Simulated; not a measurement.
# Charge state 0 of O_i (bond centre) in Si (Fd-3m), part 2 of 2

Aim: the structure, spin and electronic states of O_i (bond centre) in Si (Fd-3m) with charge 0. The model is a cell of 216 host atoms with 1 O put in.

Plane-wave PAW DFT, LDA; relaxation and single points of a defect supercell.

So far. Step 2 (Geometry, LDA): Among the bonds that opened: Si105–Si109 2.34 to 3.19 Å.

## (3) Single point on the relaxed structure

Level of this step: plane-wave PAW DFT, LDA; single point of a neutral defect supercell on the structure relaxed with LDA.

This run also reports how far each state near the gap is spread.

File q0.point/input.yaml:

```yaml
crystal:
  checkpoint: "../q0.relax_smeared.run"
  host: checkpoint
basis:
  ecutwfc: 420
  xc_grid: 2
hamiltonian:
  xc: lda
kpoints:
  mp_grid: { grid: [1, 1, 1] }
scf:
  occupations: { method: fermi_dirac, width: 0.01 }
  max_iter: 100
output:
  forces: true
  eigenvalues: true
  charged_corrections:
    epsilon: 13.23
    static_epsilon: 13.23
    defect_position: [0.375, 0.375, 0.375]
  eigenstates: { localisation: true }
  populations: true
  band_densities: [{ bands: [v1, v1] }, { bands: [c1, c1] }]
  write_density: true
  write_potential: true
  volumetric_format: npy
  elf: true
checkpoint:
  write: "../q0.point.run"
  compress: false
  write_wavefunctions: false
  write_every: 100000
```

Run with:

```
dft run input.yaml --threads 4 --pin off --max-ram 14131MiB --backend cpu --events-out ev --progress --plain --runs-dir out
```

Numbers of over 12 decimals in the logs are rounded to 6 here.

What it wrote:

```text
[...]
crystal.checkpoint: the structure is that of <dir>, a `relax` run, at its step 8: its result, under lda at a charge of 0 e; 217 atoms read, 0 with a starting moment; no density is read with it (checkpoint.read); crystal.structure_sha256 for this input is
[...]
Crystal: 217 atoms, lattice volume = 4256.168 Å³
Basis set: ecut = 420 eV, 83119 PW (Γ), exchange–correlation on 240×240×240 points (8 copies of the dense FFT grid, shifted against one another)
Bands: 652, of which v1, the nominal top of the filled ones, is band 435 counted from 1 (434 counted from 0)
Symmetry: 1 space group operations
[...]
k-points: 1
[...]
SCF iter   1: F=—  HF=-132020.212023 eV  |F-HF|=—  |Δ(HF+E_count)|=         —  Δρ=4.01e-3  dr2=4.47e-1  ethr=1.77e-3  ⟨swp⟩=6.0  Hψ=2991  notcnv=0  defer=141
[...]
SCF iter   9: F=-132020.088388 eV  HF=-132020.088388 eV  |F-HF|=1.46e-9  |Δ(HF+E_count)|=   8.67e-9  Δρ=1.51e-7  dr2=2.55e-9  ethr=1.15e-11  ⟨swp⟩=8.0  Hψ=3088  notcnv=0
SCF 1 converged in 9 iterations: F = -132020.088388 eV  dr2 = 2.55e-9
[...]
SCF converged after 9 iterations
Free energy (F): -132020.088388 eV
[...]
Internal energy: -132020.088388 eV  (E = F + TS)
E sigma→0 (E₀):  -132020.088388 eV
Fermi energy:    6.505247 eV
[...]
--- Forces (eV/Å), atoms counted from 1 ---
  atom   1  Si    -0.00010919    -0.00047265    -0.00016465
  atom   2  Si    -0.00074810     0.00022008     0.00025887
  [... 13 atoms left out ...]
  atom  16  Si    -0.00023212    -0.00061825    -0.00139940
  [... 14 atoms left out ...]
  atom  31  Si    -0.00046128     0.00133016    -0.00119303
  [... 46 atoms left out ...]
  atom  78  Si    -0.00168110     0.00078866     0.00053294
  [... 9 atoms left out ...]
  atom  88  Si    -0.00164701    -0.00052784    -0.00043023
  [... 16 atoms left out ...]
  atom 105  Si     0.00267628    -0.00346768     0.00055175
  atom 106  Si     0.00237101     0.00061574     0.00255619
  atom 107  Si     0.00080328    -0.00210680     0.00151671
  atom 108  Si     0.00085563    -0.00113375     0.00317082
  atom 109  Si     0.00111227     0.00389474    -0.00249559
  [... 107 atoms left out ...]
  atom 217  O     -0.00285831     0.00077401    -0.00019040
  max |Σ_I F_I| component: 8.11e-6 eV/Å
--- Band table (eV) ---
[...]
--- Löwdin populations: 217 sites ---
  site symbol       q [e]
     0     Si      3.9634
     1     Si      3.9617
  [... 13 atoms left out ...]
    15     Si      3.9989
  [... 14 atoms left out ...]
    30     Si      4.0081
  [... 46 atoms left out ...]
    77     Si      3.9787
  [... 9 atoms left out ...]
    87     Si      3.9588
  [... 16 atoms left out ...]
   104     Si      3.4321
   105     Si      4.0094
   106     Si      3.9815
   107     Si      3.9947
   108     Si      3.4322
  [... 107 atoms left out ...]
   216      O      6.7495
  spilling = 0.009208 (of n_electrons = 870.000000)
--- Band densities, each state counted as filled ---
  window                                       electrons  max residual (eV)  cut levels
  bands: [v1, v1]                               2.000000             3.1e-9           1
  bands: [c1, c1]                               2.000000             1.1e-4           0
```

It took 5 min on 4 threads of Arm Neoverse N1, shared host; peak memory 6.5 GiB.

The column dr2 measures how far the density is from self-consistency, as an energy; F and HF (Harris–Foulkes) agree once it is small.

States next to the filling edge at the first k-point, on the run's own zero (eigenstates.tsv). The participation number counts the atoms that a state is spread over, of 217; bands count from 0.

| spin | band | energy (eV) | occupation | participation | largest share on | share |
| --- | --- | --- | --- | --- | --- | --- |
| both | 429 | 5.675 | 2.00 | 148.6 | Si204 | 0.02 |
| both | 430 | 5.713 | 2.00 | 146.5 | Si74 | 0.01 |
| both | 431 | 5.719 | 2.00 | 145.3 | Si112 | 0.01 |
| both | 432 | 6.213 | 2.00 | 211.7 | Si146 | 0.01 |
| both | 433 | 6.235 | 2.00 | 215.9 | Si187 | 0.01 |
| both | 434 | 6.236 | 2.00 | 215.9 | Si204 | 0.01 |
| both | 435 | 6.768 | 0.00 | 197.5 | Si109 | 0.01 |
| both | 436 | 6.810 | 0.00 | 206.4 | Si66 | 0.01 |
| both | 437 | 6.810 | 0.00 | 204.9 | Si216 | 0.01 |
| both | 438 | 6.816 | 0.00 | 191.0 | Si200 | 0.01 |
| both | 439 | 6.817 | 0.00 | 177.8 | Si66 | 0.01 |

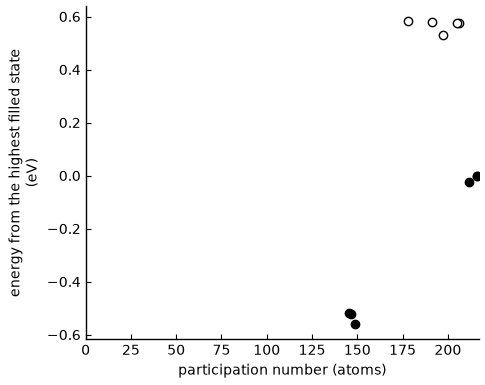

States next to the filling edge at the first k-point: energy against spread. Filled marks are occupied, open marks empty.

Under LDA at the zone centre alone, the highest filled state is spread over 216 of 217 atoms, and the lowest empty one, 0.53 eV above it, is spread over 198 of 217 atoms.

Valence electrons by atom (Löwdin), nearest atoms first, with the excess over far atoms of the same element, which can also hold differences between inequivalent host sites (the log counts sites from 0):

```csv
atom,distance from the centre (Å),electrons,excess
O217,0.31,6.750,-
Si109,1.59,3.432,-0.531
Si105,1.59,3.432,-0.531
Si106,3.03,4.009,0.046
Si31,3.04,4.008,0.045
Si16,3.07,3.999,0.035
Si108,3.08,3.995,0.031
Si107,3.12,3.981,0.018
```

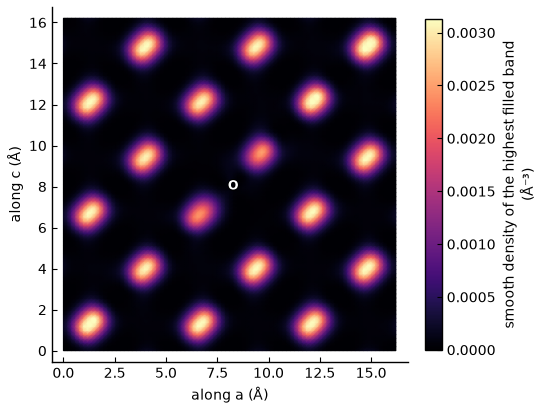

Smooth density of the highest filled band in the ac plane at fractional y = 0.375, through the centre, with atoms of O within 0.45 Å of it.

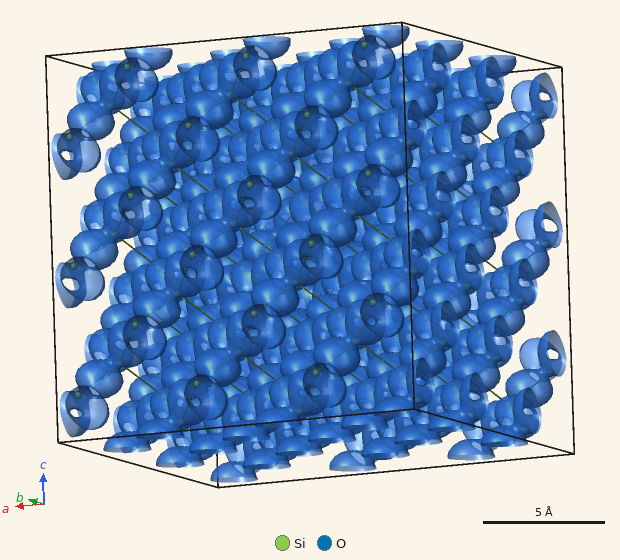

Surface of smooth density of the highest filled band = 7.0e-4 Å⁻³, which holds about 70 % of the integral of its size. O lies hidden behind other atoms in this view.

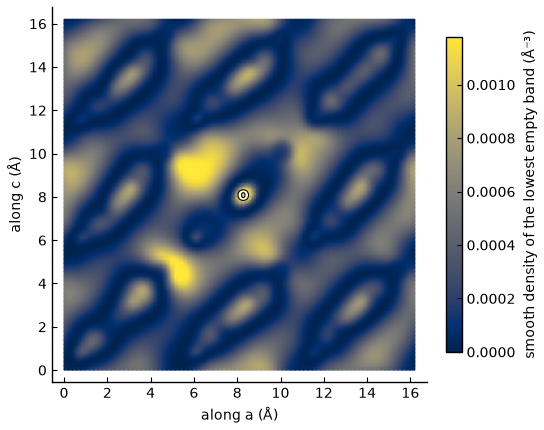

Smooth density of the lowest empty band in the ac plane at fractional y = 0.375, through the centre, with atoms of O within 0.45 Å of it.

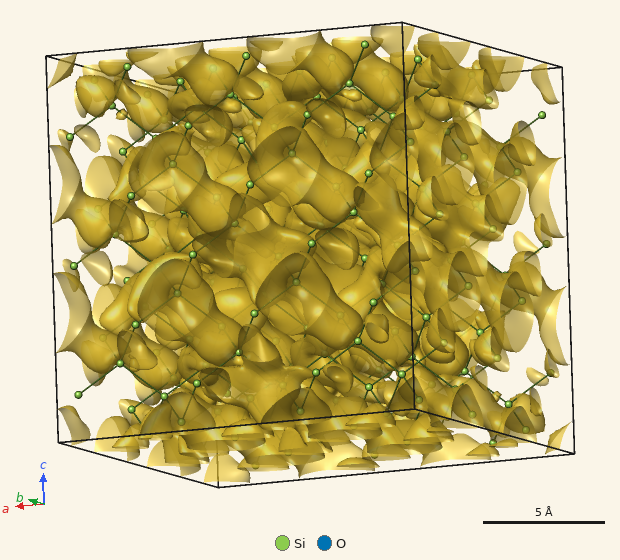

Surface of smooth density of the lowest empty band = 6.0e-4 Å⁻³, which holds about 70 % of the integral of its size. O lies hidden behind other atoms in this view.

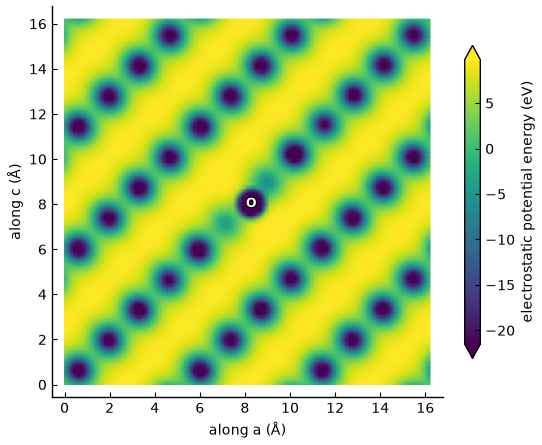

Electrostatic potential energy in the ac plane at fractional y = 0.375, through the centre, with atoms of O within 0.45 Å of it. With pseudopotentials it is smooth inside the atoms' cores, unlike the true potential.

From the caveats of place-levels on the LDA run of this state at the zone centre alone, each cut to its opening words:

- charge 0: its only k-point is the zone centre, where a defect's energies can be off by tenths of an eV or more

## (4) Results

| Item | Value |
| --- | --- |
| charge | 0 |
| total moment | none, the run has no spin polarisation |
| energy gained in the first finished relaxation of this state as set up | 19.73 eV, from the start as set up |
| largest displacement from the places given at the start | 0.42 Å |
| neighbours of O217 | Si 1.62, Si 1.62, Si 2.92, Si 2.95, Si 3.07, Si 3.12 Å |
| highest filled state at the first k-point | spread over 216 of 217 atoms |
| lowest empty state at the first k-point | 0.53 eV above it, spread over 198 of 217 atoms |

At charge 0 the cell relaxes by 19.73 eV from its start (a figure that depends in part on that start) in its first finished relaxation; after the last one (LDA) atoms stand up to 0.42 Å from the places given at the start; at the first k-point the highest filled state is spread over 216 of 217 atoms and the lowest empty one lies 0.53 eV above it. place-levels (LDA) holds charge 0 at 0 μB (lowest) and 2 μB (0.51 eV over the lowest). The energy fell by 19.732 eV from the randomly displaced start; against the sites as typed, Si109 ends farthest off, by 0.42 Å. Limits: LDA makes the gap too small and tends to spread out bound carriers.

[Logs are printed without paths, hosts, clocks, repeated set-up lines and the standing remarks that a program may print on its own settings, such as how far it seeks lower states.]

[Hosts, paths, dates, database ids (printed as entryN), source tags and the programs' standing remarks are cut or masked in the printed files.]

[A defect's name tells the site on which it was built; relaxed atoms can leave that site.]

[For some hosts the program warned that the k-mesh of the response run may be too coarse for force constants and the static dielectric constant; such warnings are not shown here.]
